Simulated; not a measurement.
Run report: CuPBrF3, molecular dynamics (part 1 of 2)

The run: molecular dynamics of CuPBrF3. Method and program: RKS r2SCAN/def2-SVP.

The geometry comes from this level: PBE0-D4/def2-TZVP. Figures and captions count atoms from 1; the log counts them from 0 in places.

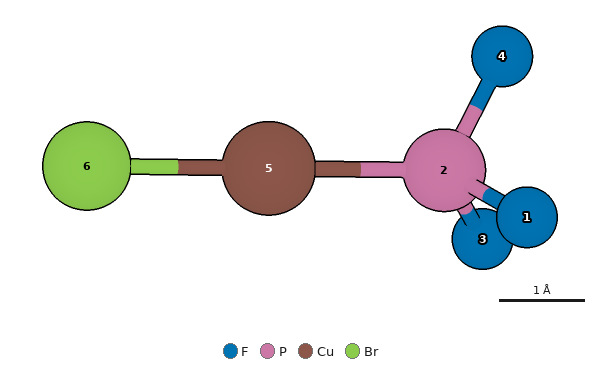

**Figure 1.** The structure as given in the input (ball-and-stick view, seen at a tilt; atoms are numbered from 1 in the order of the input). Sticks mark near contacts.

Input
```yaml
crystal:
  periodic: [false, false, false]
  atoms:
    - {symbol: F, position_ang: [0.698378, -0.800004, 1.679156]}
    - {symbol: P, position_ang: [0.417684, -0.555361, 0.178593]}
    - {symbol: F, position_ang: [-0.039742, -1.972413, -0.237400]}
    - {symbol: F, position_ang: [1.864496, -0.575910, -0.366038]}
    - {symbol: Cu, position_ang: [-0.827334, 1.095783, -0.351686]}
    - {symbol: Br, position_ang: [-2.113482, 2.807894, -0.902635]}
basis:
  gaussian: {orbitals: def2-SVP}
hamiltonian: {xc: {name: r2SCAN}}
md: {timestep: 0.5 fs, n_steps: 50, ensemble: nve, temperature: 500, initial_velocities: maxwell_boltzmann, seed: 228}
```

Run on 4 threads of Arm Neoverse V2, 23 GiB of memory available, shared host.

Launch command:
```bash
dft run in.yaml --threads 4 --pin off --events-out ev --progress --plain --max-ram 11315MiB
```

What the program printed
```
Functional definition: r2SCAN
  name "r2SCAN"
  cite "Furness, Kaplan, Ning, Perdew & Sun, J. Phys. Chem. Lett. 11, 8208 (2020) doi:10.1021/acs.jpclett.0c02405"
  cite "Furness, Kaplan, Ning, Perdew & Sun, J. Phys. Chem. Lett. 11, 9248 (2020) doi:10.1021/acs.jpclett.0c03077"
  parent r2scan
  parameter k0 = 0.174
  parameter k1 = 0.065
  parameter a1 = 4.9479
  exchange = r2scan_x(k0 = k0, k1 = k1, a1 = a1)
  correlation = r2scan_c
1380 factors; their error is unknown
mean field evaluation 1: about -132096.9900 eV, gradient 5.7e1 eV
mean field evaluation 2: about -131901.7724 eV, gradient 3.5e2 eV
mean field evaluation 4: about -132101.8693 eV, gradient 1.7e1 eV
mean field evaluation 8: about -132102.2766 eV, gradient 3.3e-1 eV
mean field evaluation 16: about -132102.1823 eV, gradient 5.4e-4 eV
mean field -132102.18228540 eV, -4854.6656569132 hartree, gradient 3.8e-6 eV, S^2 0.000000; 0 other end points of the search recorded, 0 dependent functions left out
the calculation of the forces begins
reference -132102.18230588 eV, -4854.6656576658 hartree; 53, 53 occupied and 70, 70 virtual orbitals, 1380 factors
md step     0: t =     0.00 fs  T =   500.0 K  F+E_penalty+E_count = -132102.18228540 eV  E_kin = 0.258520 eV  conserved = -132101.92376540 eV  (30 SCF iters)
these checks for a lower state are left out or cut short: starts, cluster_reference, orbital_swaps, neighbouring_geometries, increment
1380 factors; their error is unknown
mean field -132102.18454503 eV, -4854.6657399533 hartree, gradient 2.3e-5 eV, S^2 0.000000; 0 other end points of the search recorded, 0 dependent functions left out
the calculation of the forces begins
reference -132102.18456552 eV, -4854.6657407062 hartree; 53, 53 occupied and 70, 70 virtual orbitals, 1380 factors
md step     1: t =     0.50 fs  T =   504.4 K  F+E_penalty+E_count = -132102.18454503 eV  E_kin = 0.260777 eV  conserved = -132101.92376774 eV  (33 SCF iters)
[... from here on the SCF iterations and repeated set-up lines of each step are left out, up to the last step ...]
md step     2: t =     1.00 fs  T =   508.8 K  F+E_penalty+E_count = -132102.18683947 eV  E_kin = 0.263070 eV  conserved = -132101.92376967 eV  (33 SCF iters)
md step     3: t =     1.50 fs  T =   513.2 K  F+E_penalty+E_count = -132102.18913073 eV  E_kin = 0.265359 eV  conserved = -132101.92377177 eV  (33 SCF iters)
md step     4: t =     2.00 fs  T =   517.6 K  F+E_penalty+E_count = -132102.19138206 eV  E_kin = 0.267609 eV  conserved = -132101.92377296 eV  (33 SCF iters)
md step     5: t =     2.50 fs  T =   521.8 K  F+E_penalty+E_count = -132102.19355944 eV  E_kin = 0.269785 eV  conserved = -132101.92377470 eV  (33 SCF iters)
md step     6: t =     3.00 fs  T =   525.8 K  F+E_penalty+E_count = -132102.19562417 eV  E_kin = 0.271847 eV  conserved = -132101.92377685 eV  (32 SCF iters)
md step     7: t =     3.50 fs  T =   529.5 K  F+E_penalty+E_count = -132102.19753156 eV  E_kin = 0.273752 eV  conserved = -132101.92377956 eV  (33 SCF iters)
md step     8: t =     4.00 fs  T =   532.7 K  F+E_penalty+E_count = -132102.19922825 eV  E_kin = 0.275445 eV  conserved = -132101.92378282 eV  (33 SCF iters)
md step     9: t =     4.50 fs  T =   535.5 K  F+E_penalty+E_count = -132102.20065164 eV  E_kin = 0.276865 eV  conserved = -132101.92378679 eV  (33 SCF iters)
md step    10: t =     5.00 fs  T =   537.6 K  F+E_penalty+E_count = -132102.20172986 eV  E_kin = 0.277939 eV  conserved = -132101.92379126 eV  (33 SCF iters)
md step    11: t =     5.50 fs  T =   538.8 K  F+E_penalty+E_count = -132102.20238338 eV  E_kin = 0.278588 eV  conserved = -132101.92379570 eV  (33 SCF iters)
md step    12: t =     6.00 fs  T =   539.1 K  F+E_penalty+E_count = -132102.20252826 eV  E_kin = 0.278728 eV  conserved = -132101.92380020 eV  (33 SCF iters)
md step    13: t =     6.50 fs  T =   538.2 K  F+E_penalty+E_count = -132102.20207918 eV  E_kin = 0.278274 eV  conserved = -132101.92380500 eV  (33 SCF iters)
md step    14: t =     7.00 fs  T =   536.0 K  F+E_penalty+E_count = -132102.20095225 eV  E_kin = 0.277143 eV  conserved = -132101.92380898 eV  (33 SCF iters)
md step    15: t =     7.50 fs  T =   532.4 K  F+E_penalty+E_count = -132102.19907237 eV  E_kin = 0.275260 eV  conserved = -132101.92381215 eV  (33 SCF iters)
md step    16: t =     8.00 fs  T =   527.2 K  F+E_penalty+E_count = -132102.19637703 eV  E_kin = 0.272562 eV  conserved = -132101.92381464 eV  (33 SCF iters)
md step    17: t =     8.50 fs  T =   520.3 K  F+E_penalty+E_count = -132102.19281988 eV  E_kin = 0.269004 eV  conserved = -132101.92381562 eV  (33 SCF iters)
md step    18: t =     9.00 fs  T =   511.7 K  F+E_penalty+E_count = -132102.18837675 eV  E_kin = 0.264561 eV  conserved = -132101.92381538 eV  (33 SCF iters)
md step    19: t =     9.50 fs  T =   501.4 K  F+E_penalty+E_count = -132102.18304616 eV  E_kin = 0.259233 eV  conserved = -132101.92381284 eV  (33 SCF iters)
md step    20: t =    10.00 fs  T =   489.4 K  F+E_penalty+E_count = -132102.17685455 eV  E_kin = 0.253046 eV  conserved = -132101.92380901 eV  (33 SCF iters)
md step    21: t =    10.50 fs  T =   475.9 K  F+E_penalty+E_count = -132102.16985365 eV  E_kin = 0.246050 eV  conserved = -132101.92380373 eV  (33 SCF iters)
md step    22: t =    11.00 fs  T =   460.9 K  F+E_penalty+E_count = -132102.16212130 eV  E_kin = 0.238324 eV  conserved = -132101.92379697 eV  (34 SCF iters)
md step    23: t =    11.50 fs  T =   444.8 K  F+E_penalty+E_count = -132102.15375968 eV  E_kin = 0.229971 eV  conserved = -132101.92378879 eV  (34 SCF iters)
md step    24: t =    12.00 fs  T =   427.7 K  F+E_penalty+E_count = -132102.14489264 eV  E_kin = 0.221113 eV  conserved = -132101.92377921 eV  (34 SCF iters)
md step    25: t =    12.50 fs  T =   409.8 K  F+E_penalty+E_count = -132102.13566318 eV  E_kin = 0.211894 eV  conserved = -132101.92376909 eV  (34 SCF iters)
md step    26: t =    13.00 fs  T =   391.6 K  F+E_penalty+E_count = -132102.12622767 eV  E_kin = 0.202469 eV  conserved = -132101.92375837 eV  (34 SCF iters)
md step    27: t =    13.50 fs  T =   373.3 K  F+E_penalty+E_count = -132102.11675253 eV  E_kin = 0.193005 eV  conserved = -132101.92374737 eV  (33 SCF iters)
md step    28: t =    14.00 fs  T =   355.2 K  F+E_penalty+E_count = -132102.10740898 eV  E_kin = 0.183672 eV  conserved = -132101.92373655 eV  (33 SCF iters)
md step    29: t =    14.50 fs  T =   337.8 K  F+E_penalty+E_count = -132102.09836740 eV  E_kin = 0.174641 eV  conserved = -132101.92372604 eV  (33 SCF iters)
md step    30: t =    15.00 fs  T =   321.2 K  F+E_penalty+E_count = -132102.08979264 eV  E_kin = 0.166076 eV  conserved = -132101.92371623 eV  (33 SCF iters)
md step    31: t =    15.50 fs  T =   305.8 K  F+E_penalty+E_count = -132102.08183869 eV  E_kin = 0.158131 eV  conserved = -132101.92370738 eV  (33 SCF iters)
md step    32: t =    16.00 fs  T =   291.9 K  F+E_penalty+E_count = -132102.07464427 eV  E_kin = 0.150944 eV  conserved = -132101.92369980 eV  (33 SCF iters)
md step    33: t =    16.50 fs  T =   279.7 K  F+E_penalty+E_count = -132102.06832838 eV  E_kin = 0.144635 eV  conserved = -132101.92369356 eV  (33 SCF iters)
md step    34: t =    17.00 fs  T =   269.4 K  F+E_penalty+E_count = -132102.06298695 eV  E_kin = 0.139298 eV  conserved = -132101.92368875 eV  (33 SCF iters)
md step    35: t =    17.50 fs  T =   261.1 K  F+E_penalty+E_count = -132102.05869064 eV  E_kin = 0.135004 eV  conserved = -132101.92368619 eV  (33 SCF iters)
md step    36: t =    18.00 fs  T =   254.9 K  F+E_penalty+E_count = -132102.05548082 eV  E_kin = 0.131795 eV  conserved = -132101.92368546 eV  (33 SCF iters)
md step    37: t =    18.50 fs  T =   250.8 K  F+E_penalty+E_count = -132102.05336991 eV  E_kin = 0.129683 eV  conserved = -132101.92368667 eV  (33 SCF iters)
md step    38: t =    19.00 fs  T =   248.8 K  F+E_penalty+E_count = -132102.05234040 eV  E_kin = 0.128651 eV  conserved = -132101.92368977 eV  (32 SCF iters)
md step    39: t =    19.50 fs  T =   248.8 K  F+E_penalty+E_count = -132102.05234536 eV  E_kin = 0.128651 eV  conserved = -132101.92369468 eV  (33 SCF iters)
md step    40: t =    20.00 fs  T =   250.7 K  F+E_penalty+E_count = -132102.05330980 eV  E_kin = 0.129609 eV  conserved = -132101.92370122 eV  (33 SCF iters)
md step    41: t =    20.50 fs  T =   254.2 K  F+E_penalty+E_count = -132102.05513318 eV  E_kin = 0.131424 eV  conserved = -132101.92370925 eV  (32 SCF iters)
md step    42: t =    21.00 fs  T =   259.1 K  F+E_penalty+E_count = -132102.05769236 eV  E_kin = 0.133974 eV  conserved = -132101.92371848 eV  (33 SCF iters)
md step    43: t =    21.50 fs  T =   265.2 K  F+E_penalty+E_count = -132102.06084564 eV  E_kin = 0.137117 eV  conserved = -132101.92372862 eV  (33 SCF iters)
md step    44: t =    22.00 fs  T =   272.1 K  F+E_penalty+E_count = -132102.06443779 eV  E_kin = 0.140698 eV  conserved = -132101.92373981 eV  (33 SCF iters)
md step    45: t =    22.50 fs  T =   279.6 K  F+E_penalty+E_count = -132102.06830341 eV  E_kin = 0.144552 eV  conserved = -132101.92375098 eV  (33 SCF iters)
md step    46: t =    23.00 fs  T =   287.2 K  F+E_penalty+E_count = -132102.07227494 eV  E_kin = 0.148513 eV  conserved = -132101.92376225 eV  (33 SCF iters)
md step    47: t =    23.50 fs  T =   294.8 K  F+E_penalty+E_count = -132102.07618615 eV  E_kin = 0.152413 eV  conserved = -132101.92377268 eV  (33 SCF iters)
md step    48: t =    24.00 fs  T =   301.9 K  F+E_penalty+E_count = -132102.07987976 eV  E_kin = 0.156098 eV  conserved = -132101.92378226 eV  (33 SCF iters)
md step    49: t =    24.50 fs  T =   308.3 K  F+E_penalty+E_count = -132102.08321182 eV  E_kin = 0.159421 eV  conserved = -132101.92379071 eV  (33 SCF iters)
these checks for a lower state are left out or cut short: starts, cluster_reference, orbital_swaps, neighbouring_geometries, increment
1380 factors; their error is unknown
mean field -132102.08605700 eV, -4854.6621205849 hartree, gradient 1.4e-5 eV, S^2 0.000000; 0 other end points of the search recorded, 0 dependent functions left out
the calculation of the forces begins
reference -132102.08607797 eV, -4854.6621213556 hartree; 53, 53 occupied and 70, 70 virtual orbitals, 1380 factors
1380 factors; their error is unknown
mean field evaluation 416: about -132096.9131 eV, gradient 5.6e1 eV
mean field -132102.08605700 eV, -4854.6621205849 hartree, gradient 1.7e-5 eV, S^2 0.000000; 1 other end points of the search recorded, 0 dependent functions left out
the calculation of the forces begins
reference -132102.08607797 eV, -4854.6621213556 hartree; 53, 53 occupied and 70, 70 virtual orbitals, 1380 factors
md step    50: t =    25.00 fs  T =   313.8 K  F+E_penalty+E_count = -132102.08605700 eV  E_kin = 0.162259 eV  conserved = -132101.92379768 eV  (33 SCF iters)
```

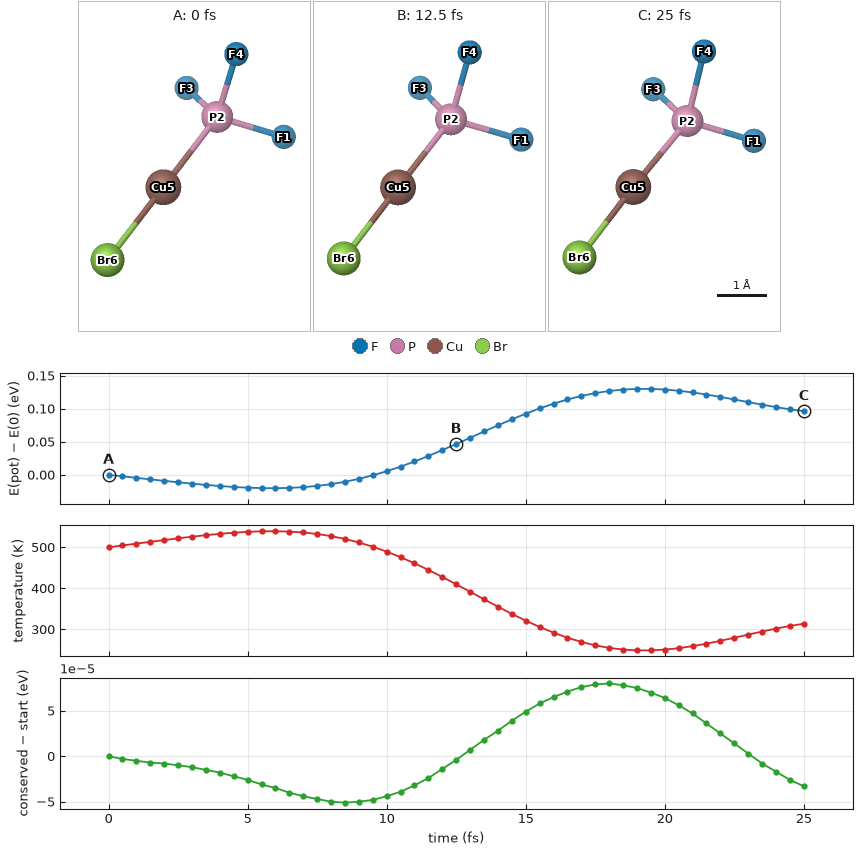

**Figure 2.** Frames of the molecular dynamics (ball-and-stick, seen at a tilt) above the curves, on which the letters mark them. The trajectory kept here has 51 frames over 25 fs. The temperature starts at 500 K, ranges from 249 to 539 K and averages 296 K over the second half. The potential energy ends 0.096 eV above its first value. The conserved quantity stays within 0.00013 eV. After an unweighted best fit of the last frame on the first, the root-mean-square displacement is 0.08 Å.

```
Total energy: -132102.08607797 eV, -4854.6621213556 hartree
Atom 0 at     0.630549    -0.763992     1.722716 Å, force     0.242314    -0.129794     0.198908 eV/Å
Atom 1 at     0.373504    -0.463539     0.203030 Å, force     1.105031    -1.266432    -1.596786 eV/Å
Atom 2 at    -0.090030    -1.916355    -0.299812 Å, force    -0.138540     0.572958     0.505061 eV/Å
Atom 3 at     1.863928    -0.616225    -0.431777 Å, force    -0.975287     0.442734     0.890097 eV/Å
Atom 4 at    -0.808273     1.139044    -0.371667 Å, force     0.837595    -0.958599     0.466329 eV/Å
Atom 5 at    -2.083296     2.725591    -0.876105 Å, force    -1.071112     1.339133    -0.463609 eV/Å
Dipole moment:     0.408045    -0.488916     0.255743 e Å
```

Trajectory as extended XYZ (Å, eV, eV/Å), 51 frames, from step=0 to step=50
```
6
Properties=species:S:1:pos:R:3:forces:R:3 step=0 time_fs=0.0 energy=-132102.18228 temperature=500.0
F     0.6984   -0.8000    1.6792    0.3145  -0.2946   1.4558
P     0.4177   -0.5554    0.1786   -1.5415   2.0415  -0.6557
F    -0.0397   -1.9724   -0.2374   -0.3923  -1.4168  -0.3788
F     1.8645   -0.5759   -0.3660    1.4304  -0.0804  -0.5015
Cu   -0.8273    1.0958   -0.3517    0.1247  -0.1633   0.0521
Br   -2.1135    2.8079   -0.9026    0.0641  -0.0865   0.0281
6
Properties=species:S:1:pos:R:3:forces:R:3 step=1 time_fs=0.5 energy=-132102.18454 temperature=504.4
F     0.6972   -0.7998    1.6826    0.2843  -0.2624   1.2650
P     0.4176   -0.5536    0.1773   -1.5839   2.0250  -0.4370
F    -0.0397   -1.9699   -0.2386   -0.4149  -1.4472  -0.3828
F     1.8619   -0.5773   -0.3670    1.5286  -0.0721  -0.5256
Cu   -0.8273    1.0971   -0.3523    0.1465  -0.1895   0.0637
Br   -2.1126    2.8059   -0.9020    0.0395  -0.0537   0.0167
6
Properties=species:S:1:pos:R:3:forces:R:3 step=2 time_fs=1.0 energy=-132102.18684 temperature=508.8
F     0.6961   -0.7996    1.6861    0.2529  -0.2286   1.0684
P     0.4174   -0.5517    0.1760   -1.6149   1.9922  -0.2197
F    -0.0397   -1.9676   -0.2398   -0.4344  -1.4652  -0.3835
F     1.8596   -0.5787   -0.3681    1.6144  -0.0632  -0.5454
Cu   -0.8273    1.0983   -0.3529    0.1675  -0.2145   0.0749
Br   -2.1117    2.8039   -0.9013    0.0145  -0.0206   0.0053
6
Properties=species:S:1:pos:R:3:forces:R:3 step=3 time_fs=1.5 energy=-132102.18913 temperature=513.2
F     0.6950   -0.7995    1.6898    0.2208  -0.1934   0.8685
P     0.4170   -0.5496    0.1747   -1.6337   1.9433  -0.0067
F    -0.0398   -1.9655   -0.2410   -0.4505  -1.4705  -0.3808
F     1.8574   -0.5801   -0.3692    1.6865  -0.0537  -0.5605
Cu   -0.8272    1.0996   -0.3534    0.1876  -0.2383   0.0858
Br   -2.1108    2.8019   -0.9007   -0.0107   0.0126  -0.0062
6
Properties=species:S:1:pos:R:3:forces:R:3 step=4 time_fs=2.0 energy=-132102.19138 temperature=517.6
F     0.6939   -0.7994    1.6936    0.1883  -0.1573   0.6675
P     0.4165   -0.5474    0.1734   -1.6396   1.8785   0.1992
F    -0.0399   -1.9635   -0.2423   -0.4632  -1.4630  -0.3745
F     1.8555   -0.5815   -0.3703    1.7438  -0.0435  -0.5706
Cu   -0.8271    1.1008   -0.3540    0.2069  -0.2608   0.0963
Br   -2.1100    2.7999   -0.9000   -0.0361   0.0462  -0.0178
6
Properties=species:S:1:pos:R:3:forces:R:3 step=5 time_fs=2.5 energy=-132102.19356 temperature=521.8
F     0.6929   -0.7993    1.6975    0.1557  -0.1205   0.4673
P     0.4159   -0.5450    0.1721   -1.6322   1.7982   0.3957
F    -0.0400   -1.9618   -0.2437   -0.4725  -1.4428  -0.3649
F     1.8538   -0.5829   -0.3716    1.7855  -0.0326  -0.5752
Cu   -0.8271    1.1020   -0.3546    0.2252  -0.2822   0.1064
Br   -2.1091    2.7979   -0.8994   -0.0618   0.0799  -0.0294
6
Properties=species:S:1:pos:R:3:forces:R:3 step=6 time_fs=3.0 energy=-132102.19562 temperature=525.8
F     0.6918   -0.7992    1.7014    0.1234  -0.0834   0.2698
P     0.4152   -0.5425    0.1708   -1.6111   1.7029   0.5809
F    -0.0403   -1.9602   -0.2451   -0.4783  -1.4103  -0.3518
F     1.8523   -0.5843   -0.3729    1.8109  -0.0208  -0.5741
Cu   -0.8270    1.1033   -0.3551    0.2427  -0.3023   0.1163
Br   -2.1082    2.7959   -0.8987   -0.0876   0.1138  -0.0411
6
Properties=species:S:1:pos:R:3:forces:R:3 step=7 time_fs=3.5 energy=-132102.19753 temperature=529.5
F     0.6908   -0.7991    1.7054    0.0916  -0.0461   0.0764
P     0.4143   -0.5399    0.1696   -1.5759   1.5932   0.7534
F    -0.0406   -1.9588   -0.2465   -0.4807  -1.3657  -0.3355
F     1.8510   -0.5857   -0.3743    1.8196  -0.0082  -0.5671
Cu   -0.8269    1.1045   -0.3557    0.2592  -0.3211   0.1257
Br   -2.1073    2.7939   -0.8981   -0.1137   0.1480  -0.0529
6
Properties=species:S:1:pos:R:3:forces:R:3 step=8 time_fs=4.0 energy=-132102.19923 temperature=532.7
F     0.6898   -0.7991    1.7094    0.0604  -0.0090  -0.1118
P     0.4133   -0.5371    0.1684   -1.5267   1.4701   0.9119
F    -0.0409   -1.9576   -0.2480   -0.4800  -1.3098  -0.3161
F     1.8500   -0.5871   -0.3758    1.8113   0.0053  -0.5543
Cu   -0.8268    1.1057   -0.3563    0.2749  -0.3388   0.1349
Br   -2.1064    2.7919   -0.8974   -0.1400   0.1822  -0.0647
6
Properties=species:S:1:pos:R:3:forces:R:3 step=9 time_fs=4.5 energy=-132102.20065 temperature=535.5
F     0.6888   -0.7990    1.7134    0.0301   0.0277  -0.2936
P     0.4122   -0.5343    0.1674   -1.4635   1.3343   1.0557
F    -0.0413   -1.9566   -0.2496   -0.4763  -1.2432  -0.2938
F     1.8492   -0.5885   -0.3773    1.7863   0.0199  -0.5355
Cu   -0.8267    1.1069   -0.3568    0.2898  -0.3553   0.1437
Br   -2.1056    2.7899   -0.8968   -0.1664   0.2167  -0.0766
6
Properties=species:S:1:pos:R:3:forces:R:3 step=10 time_fs=5.0 energy=-132102.20173 temperature=537.6
F     0.6878   -0.7989    1.7173    0.0007   0.0639  -0.4680
P     0.4110   -0.5313    0.1663   -1.3867   1.1870   1.1842
F    -0.0418   -1.9557   -0.2511   -0.4697  -1.1668  -0.2688
F     1.8486   -0.5900   -0.3790    1.7450   0.0354  -0.5110
Cu   -0.8266    1.1080   -0.3574    0.3037  -0.3707   0.1523
Br   -2.1047    2.7879   -0.8961   -0.1930   0.2512  -0.0885
6
Properties=species:S:1:pos:R:3:forces:R:3 step=11 time_fs=5.5 energy=-132102.20238 temperature=538.8
F     0.6868   -0.7989    1.7212   -0.0275   0.0992  -0.6344
P     0.4097   -0.5282    0.1654   -1.2969   1.0294   1.2969
F    -0.0424   -1.9549   -0.2527   -0.4606  -1.0816  -0.2415
F     1.8483   -0.5914   -0.3806    1.6879   0.0520  -0.4811
Cu   -0.8265    1.1092   -0.3579    0.3169  -0.3850   0.1605
Br   -2.1038    2.7860   -0.8955   -0.2197   0.2858  -0.1004
6
Properties=species:S:1:pos:R:3:forces:R:3 step=12 time_fs=6.0 energy=-132102.20253 temperature=539.1
F     0.6858   -0.7988    1.7250   -0.0546   0.1337  -0.7921
P     0.4083   -0.5251    0.1646   -1.1948   0.8627   1.3938
F    -0.0430   -1.9543   -0.2544   -0.4492  -0.9885  -0.2119
F     1.8481   -0.5928   -0.3824    1.6159   0.0697  -0.4459
Cu   -0.8263    1.1103   -0.3585    0.3292  -0.3981   0.1684
Br   -2.1030    2.7840   -0.8948   -0.2466   0.3205  -0.1124
6
Properties=species:S:1:pos:R:3:forces:R:3 step=13 time_fs=6.5 energy=-132102.20208 temperature=538.2
F     0.6848   -0.7987    1.7287   -0.0804   0.1671  -0.9406
P     0.4068   -0.5218    0.1639   -1.0814   0.6882   1.4753
F    -0.0436   -1.9539   -0.2560   -0.4358  -0.8888  -0.1805
F     1.8482   -0.5942   -0.3842    1.5302   0.0885  -0.4058
Cu   -0.8262    1.1115   -0.3590    0.3408  -0.4103   0.1761
Br   -2.1021    2.7820   -0.8942   -0.2735   0.3553  -0.1244
```

Time and hardware: the run behind this (6 atoms in its input) took 2.3 min (wall time) on 4 threads of Arm Neoverse V2. The machine was shared, so the time is rough. The program was a development build.
